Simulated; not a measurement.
# Preparing Si (Fd-3m) as a host crystal, part 2 of 2

Before any defect goes in: Si (Fd-3m) at rest, and how it screens a charge.

Plane-wave PAW DFT, PBEsol; relaxation of the host's cell and atoms; PAW set soft_1 (the session's first sound run).

So far, mean electronic dielectric tensor: step 3 (dielectric tensors of the host) 13.3.

## 5. Defect free supercell at the zone centre

Level of this step: plane-wave PAW DFT, PBEsol; single point of the defect-free host, a test of the k-point sampling; PAW set soft_1.

The supercell is run at the zone centre, to see how far that sampling misses the dense mesh.

System of this step: Si (Fd-3m). The cell holds 128 atoms: 128 Si. Cell: a = 15.368 Å, b = 15.368 Å, c = 15.368 Å, α = 60.0°, β = 60.0°, γ = 60.0°.

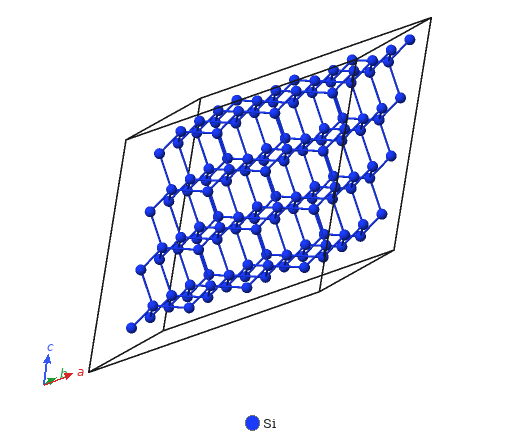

The cell of this step (silicon blue).

The input, pristine.sampling_gamma/input.yaml:

```yaml
crystal:
  lattice:
    - [0.0, 10.8669542739, 10.8669542739]
    - [10.8669542739, 0.0, 10.8669542739]
    - [10.8669542739, 10.8669542739, 0.0]
  atoms:
    - { symbol: Si, position: [0.1875, 0.1875, 0.1875] }
    - { symbol: Si, position: [0.125, 0.125, 0.125] }
    - { symbol: Si, position: [0.1875, 0.1875, 0.4375] }
    - { symbol: Si, position: [0.125, 0.125, 0.375] }
    - { symbol: Si, position: [0.1875, 0.1875, 0.6875] }
    - { symbol: Si, position: [0.125, 0.125, 0.625] }
    - { symbol: Si, position: [0.1875, 0.1875, 0.9375] }
    - { symbol: Si, position: [0.125, 0.125, 0.875] }
    - { symbol: Si, position: [0.1875, 0.4375, 0.1875] }
    - { symbol: Si, position: [0.125, 0.375, 0.125] }
    - { symbol: Si, position: [0.1875, 0.4375, 0.4375] }
    - { symbol: Si, position: [0.125, 0.375, 0.375] }
    - { symbol: Si, position: [0.1875, 0.4375, 0.6875] }
    - { symbol: Si, position: [0.125, 0.375, 0.625] }
    - { symbol: Si, position: [0.1875, 0.4375, 0.9375] }
    - { symbol: Si, position: [0.125, 0.375, 0.875] }
    - { symbol: Si, position: [0.1875, 0.6875, 0.1875] }
    - { symbol: Si, position: [0.125, 0.625, 0.125] }
    - { symbol: Si, position: [0.1875, 0.6875, 0.4375] }
    - { symbol: Si, position: [0.125, 0.625, 0.375] }
    - { symbol: Si, position: [0.1875, 0.6875, 0.6875] }
    - { symbol: Si, position: [0.125, 0.625, 0.625] }
    - { symbol: Si, position: [0.1875, 0.6875, 0.9375] }
    - { symbol: Si, position: [0.125, 0.625, 0.875] }
    - { symbol: Si, position: [0.1875, 0.9375, 0.1875] }
    - { symbol: Si, position: [0.125, 0.875, 0.125] }
    - { symbol: Si, position: [0.1875, 0.9375, 0.4375] }
    - { symbol: Si, position: [0.125, 0.875, 0.375] }
    - { symbol: Si, position: [0.1875, 0.9375, 0.6875] }
    - { symbol: Si, position: [0.125, 0.875, 0.625] }
[... 92 atom lines left out ...]
    - { symbol: Si, position: [0.9375, 0.9375, 0.4375] }
    - { symbol: Si, position: [0.875, 0.875, 0.375] }
    - { symbol: Si, position: [0.9375, 0.9375, 0.6875] }
    - { symbol: Si, position: [0.875, 0.875, 0.625] }
    - { symbol: Si, position: [0.9375, 0.9375, 0.9375] }
    - { symbol: Si, position: [0.875, 0.875, 0.875] }
basis:
  ecutwfc: 420
  xc_grid: 2
hamiltonian:
  xc: pbesol
  pseudopotentials: { kind: paw, paw: { folder: soft_1 }, xc_functional: pbe }
kpoints:
  mp_grid: { grid: [1, 1, 1] }
scf:
  occupations: { method: fermi_dirac, width: 0.01 }
  max_iter: 100
  lower_state_search: "off"
checkpoint:
  write: "../pristine.sampling_gamma.run"
  compress: false
  write_wavefunctions: false
  write_every: 100000
```

Launch:

```
$ dft run input.yaml --threads 8 --pin off --max-ram 18841MiB --backend cpu --events-out ev --progress --plain --runs-dir out
```

Numbers of over 12 decimals in the logs are rounded to 6 here.

The program printed:

```text
[...]
Crystal: 128 atoms, lattice volume = 2566.572 Å³
Basis set: ecut = 420 eV, 50237 PW (Γ), exchange–correlation on 216×216×216 points (8 copies of the dense FFT grid, shifted against one another)
Bands: 384, of which v1, the nominal top of the filled ones, is band 256 counted from 1 (255 counted from 0)
Symmetry: 3072 space group operations
[...]
k-points: 1
[...]
SCF iter   1: F=—  HF=-79554.292012 eV  |F-HF|=—  |Δ(HF+E_count)|=         —  Δρ=4.78e-2  dr2=5.31e1  ethr=3.10e-3  ⟨swp⟩=7.0  Hψ=1923  notcnv=0  defer=31
[...]
SCF iter   4: F=—  HF=-79538.634240 eV  |F-HF|=—  |Δ(HF+E_count)|=   9.90e-2  Δρ=4.50e-4  dr2=9.63e-3  ethr=2.31e-5  ⟨swp⟩=2.0  Hψ=524  notcnv=0  defer=35
automatic band count: iteration 4 solves 297 bands in place of 384: the levels show a gap, and the empty bands left out lie too high to hold charge; the band table lists the bands solved (type scf.n_extra_bands for more)
SCF iter   5: F=—  HF=-79538.639330 eV  |F-HF|=—  |Δ(HF+E_count)|=   5.09e-3  Δρ=6.17e-5  dr2=6.85e-5  ethr=1.88e-6  ⟨swp⟩=2.0  Hψ=524  notcnv=0  defer=35
[...]
SCF iter   7: F=-79538.639427 eV  HF=-79538.639427 eV  |F-HF|=1.07e-8  |Δ(HF+E_count)|=   1.99e-6  Δρ=5.96e-7  dr2=8.13e-9  ethr=1.95e-11  ⟨swp⟩=4.0  Hψ=748  notcnv=0
SCF 1 converged in 7 iterations: F = -79538.639427 eV  dr2 = 8.13e-9
[...]
SCF converged after 7 iterations
Free energy (F): -79538.639427 eV
[...]
Internal energy: -79538.639427 eV  (E = F + TS)
E sigma→0 (E₀):  -79538.639427 eV
Fermi energy:    6.486131 eV
[...]
```

Run time: 7.8 s. Hardware: 8 threads of Arm Neoverse V2, shared host; peak memory 3 GiB; 57 s of CPU time.

## 6. Defect free supercell at the quarter point

The supercell is run at one point off the zone centre, to see how far that sampling misses the dense mesh.

pristine.sampling_quarter/input.yaml, as its differences from pristine.sampling_gamma/input.yaml of step 5:

```diff
@@ -50,3 +50,3 @@
 kpoints:
-  mp_grid: { grid: [1, 1, 1] }
+  mp_grid: { grid: [1, 1, 1], shift: [0.25, 0.25, 0.25] }
 scf:
@@ -56,3 +56,3 @@
 checkpoint:
-  write: "../pristine.sampling_gamma.run"
+  write: "../pristine.sampling_quarter.run"
   compress: false
```

The program printed:

```text
[...]
Crystal: 128 atoms, lattice volume = 2566.572 Å³
Basis set: ecut = 420 eV, 50237 PW (Γ), exchange–correlation on 216×216×216 points (8 copies of the dense FFT grid, shifted against one another)
Bands: 384, of which v1, the nominal top of the filled ones, is band 256 counted from 1 (255 counted from 0)
Symmetry: 768 space group operations
k-points: 1
[...]
SCF iter   1: F=—  HF=-79559.971890 eV  |F-HF|=—  |Δ(HF+E_count)|=         —  Δρ=4.69e-2  dr2=5.05e1  ethr=3.10e-3  ⟨swp⟩=7.0  Hψ=2077  notcnv=0  defer=26
[...]
SCF iter   7: F=-79545.258539 eV  HF=-79545.258539 eV  |F-HF|=1.78e-9  |Δ(HF+E_count)|=   6.60e-7  Δρ=4.63e-7  dr2=7.38e-9  ethr=1.95e-11  ⟨swp⟩=3.0  Hψ=740  notcnv=0
SCF 1 converged in 7 iterations: F = -79545.258539 eV  dr2 = 7.38e-9
[...]
SCF converged after 7 iterations
Free energy (F): -79545.258539 eV
[...]
Internal energy: -79545.258539 eV  (E = F + TS)
E sigma→0 (E₀):  -79545.258539 eV
Fermi energy:    6.436787 eV
[...]
```

It took 8.2 s on 8 threads; peak memory 5.2 GiB; 60 s of CPU time.

## 7. Summary of results

```yaml
primitive_cell_vectors_lengths: 3.842, 3.842, 3.842 Å
electronic_dielectric_constant: 13.28
static_dielectric_constant: 13.28
gap_on_the_k_mesh_of_the_response_run_pbesol: 0.51 eV
energy_an_atom_at_the_zone_centre_alone_less_that_on_the_dense_mesh: 0.098 eV
energy_an_atom_at_one_point_at_less_that_on_the_dense_mesh: 0.046 eV
```

**Reading.** Step 2: The cell shrank by 0.6 % in volume. The k-mesh can miss the band edges, so this gap is an upper bound at this level. All at zero temperature.

[Logs are printed without paths, hosts, clocks, repeated set-up lines and the standing remarks that a program may print on its own settings, such as how far it seeks lower states.]

[Hosts, paths, dates, database ids (printed as entryN), source tags and the programs' standing remarks are cut or masked in the printed files.]

[Runs of the host that timed out are not shown.]

[For some hosts the program warned that the k-mesh of the response run may be too coarse for force constants and the static dielectric constant; such warnings are not always shown.]

[The program warned that the k-mesh of a response run behind this text may be too coarse: force constants, and the static dielectric constant and all else formed from them, are not shown converged.]
